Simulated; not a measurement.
**Single-point calculation of Mg2CuSe2 (part 1 of 3)**

The run: single-point calculation of Mg2CuSe2 (slab, 5 atoms in the cell). Method and program: DFT PBE+D3(BJ), scalar-relativistic, plane waves, PAW, spin-polarised.

The structure derives from a Materials Project entry. Figures and captions count atoms from 1; the log counts them from 0 in places.

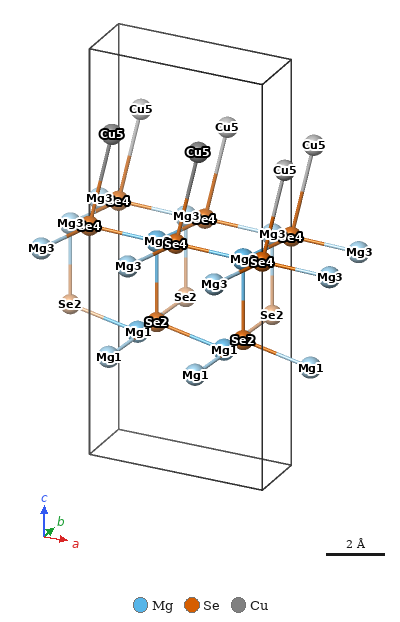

The structure as given in the input (ball-and-stick view of the 2 × 1 repeat of the cell, with the vacuum cut short, seen slightly off an axis; neighbours outside the cell are drawn fainter; atoms are numbered from 1 in the order of the input). Near neighbours in the crystal (not all of them lie inside the picture): Mg has 3 Se at 2.56 Å; Se has 4 Mg at 2.56 to 2.88 Å; Mg has 4 Se at 2.45 to 2.88 Å; Se has 1 Cu at 3.40 Å and 3 Mg at 2.45 Å; Cu has 1 Se at 3.40 Å.

### The input
```yaml
crystal:
  lattice:
    - [4.1826140373, 0.0, 0.0]
    - [-2.0913070187, 3.6222500106, 0.0]
    - [0.0, 0.0, 21.4594076236]
  atoms:
    - { symbol: Mg, position: [0.3333333333, 0.6666666667, 0.1863984351] }
    - { symbol: Se, position: [0.6666666667, 0.3333333333, 0.2261839003] }
    - { symbol: Mg, position: [0.6666666667, 0.3333333333, 0.3603997572] }
    - { symbol: Se, position: [0.0, 0.0, 0.3802252032] }
    - { symbol: Cu, position: [0.2222222222, 0.1111111111, 0.5340039122], spin: 1.0 }
basis:
  ecutwfc: 420
kpoints:
  mp_grid: { grid: [9, 9, 1] }
hamiltonian:
  xc: pbe
  dispersion: d3bj
scf:
  occupations: { method: gaussian, width: 0.05 }
output:
  forces: true
  eigenvalues: true
  populations: true
magnetization:
  spin_polarized: true
efield:
  axis: 3
  dipole_correction: true
  ramp_width: 0.04
```

Run on 1 thread of Intel Xeon (Granite Rapids), 16 GiB of memory available, shared host.

Run as:
```bash
dft run input.yaml --threads 1 --pin off --max-ram 3072MiB --backend cpu --events-out ev --progress --plain --runs-dir out
```

### Output
```
Engine: dft, x86_64-unknown-linux-gnu
Pseudopotentials: kind: paw
Pseudopotential: Mg, paw, valence charge 10, recommended cutoff 420 eV (normal), Mg.paw
Pseudopotential: Se, paw, valence charge 16, recommended cutoff 420 eV (normal), Se.paw
Pseudopotential: Cu, paw, valence charge 19, recommended cutoff 420 eV (normal), Cu.paw
Functional definition: PBE
  parameter kappa = 0.804
  parameter beta = 0.06672455060314922
  exchange = pbe_x(kappa = kappa, mu = beta*pi^2/3)
  correlation = pbe_c(beta = beta)
Crystal: 5 atoms, lattice volume = 325.120 Å³
Basis set: ecut = 420 eV, 6269 PW (Γ), exchange–correlation on 60×60×288 points (8 copies of the dense FFT grid, shifted against one another)
Bands: 44, of which v1, the nominal top of the filled ones, is band 36 counted from 1 (35 counted from 0)
Symmetry: 2 space group operations
k-points: 25 of 81 (time reversal used)
Non-local potential: Mg, projectors of the file, l = 0: 3, l = 1: 2, l = 2: 1
Non-local potential: Se, projectors of the file, l = 0: 2, l = 1: 2, l = 2: 3, l = 3: 1
Non-local potential: Cu, projectors of the file, l = 0: 3, l = 1: 2, l = 2: 3, l = 3: 1
PAW form: soft (Blöchl's): semilocal exchange-correlation on the pseudo side does not see the compensation charge
PAW one-centre angular grid: Mg, 110 points (default); XC on 64 Gauss nodes
PAW one-centre angular grid: Se, 590 points (default); XC on 64 Gauss nodes
PAW one-centre angular grid: Cu, 590 points (default); XC on 64 Gauss nodes
Initial density: superposition of atomic densities (neutral atoms: chi_scale 0, normalization atom)
Starting moments: Σ|m| = 1 μB on 1 of 5 sites
Initial wavefunctions: pseudopotential atomic-orbital guess
Functional: x = pbe(κ = 0.804, μ = 0.2195149727645171), c = pbe(β = 0.06672455060314922)
```

The PBE+D3(BJ) single point behind this (5 atoms in its input) took 78 s of wall time on one thread of Intel Xeon 6975P-C (Granite Rapids). The machine was shared, and the program was a development build.
